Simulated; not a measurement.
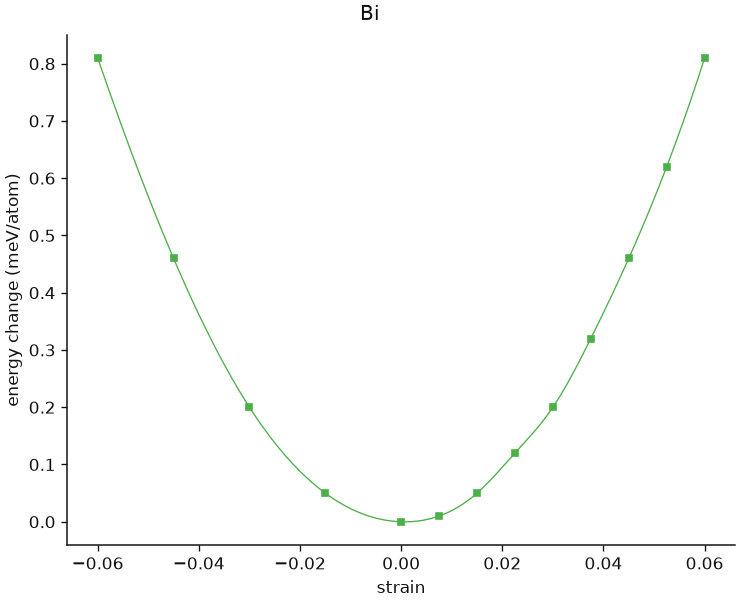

Plotted: energy change against strain for Bi, space group P6_3/mmc (No. 194).

Structure:
```yaml
crystal:
  lattice:
    - [4.53900, 0.00000, 0.00000]
    - [-2.26950, 3.93089, 0.00000]
    - [0.00000, 0.00000, 11.82900]
  atoms:
    - { symbol: Bi, position: [0.33333, 0.66667, 0.25000] }
    - { symbol: Bi, position: [0.66667, 0.33333, 0.75000] }
```

Method: homogeneous strain of a crystal along one Voigt pattern with engineering shear, fractional coordinates fixed, by plane-wave density functional theory with PAW datasets, free energies less that of the undisturbed cell, pressure positive in compression; scalar-relativistic. Level: PBEsol, no spin polarisation.

- wave cutoff: 420 eV
- k mesh: 12×12×4
- occupations: Gaussian
- smearing width: 0.15 eV
- k shift: (0, 0, 0) (mesh steps)
- start: as given
- strain pattern: (0, 0, 0, 0, 1, 0) (xx yy zz yz xz xy with engineering shear)

The points at strain −0.045, −0.015, 0.03 and 0.06 follow from computed ones by symmetry.

From this curve and the settings, what does the calculation give for the tensile stress summed over the strain pattern and pressure at the same points?

The tensile stress summed over the strain pattern rises from −0.122 GPa at strain −0.0600 to 0.122 GPa at 0.0600, and changes sign near 0.000. The pressure goes from −3.471 GPa at strain −0.0600 to −3.471 GPa at 0.0600, not monotonically, with a high of −3.466 GPa at 0.0000.

```csv
strain,tensile stress summed over the strain pattern (GPa),pressure (GPa)
-0.0600,-0.122,-3.471
-0.0450,-0.091,-3.469
-0.0300,-0.061,-3.467
-0.0150,-0.030,-3.467
0.0000,0.000,-3.466
0.0075,0.015,-3.466
0.0150,0.030,-3.467
0.0225,0.046,-3.467
0.0300,0.061,-3.467
0.0375,0.076,-3.468
0.0450,0.091,-3.469
0.0525,0.107,-3.470
0.0600,0.122,-3.471
```

Caveats: reference crystal is not relaxed.

Run times: 9 of the runs behind this (PBEsol single point; inputs of 2 atoms) needed 21 to 43 s of wall time each (median 33 s), on one thread of Arm Neoverse N1 or Arm Neoverse V1. Launch command: `dft run input.yaml --threads 1 --pin off --max-ram 2560MiB --backend cpu --events-out ev --progress --plain --runs-dir out`. The hosts were shared, and the program was a development build.
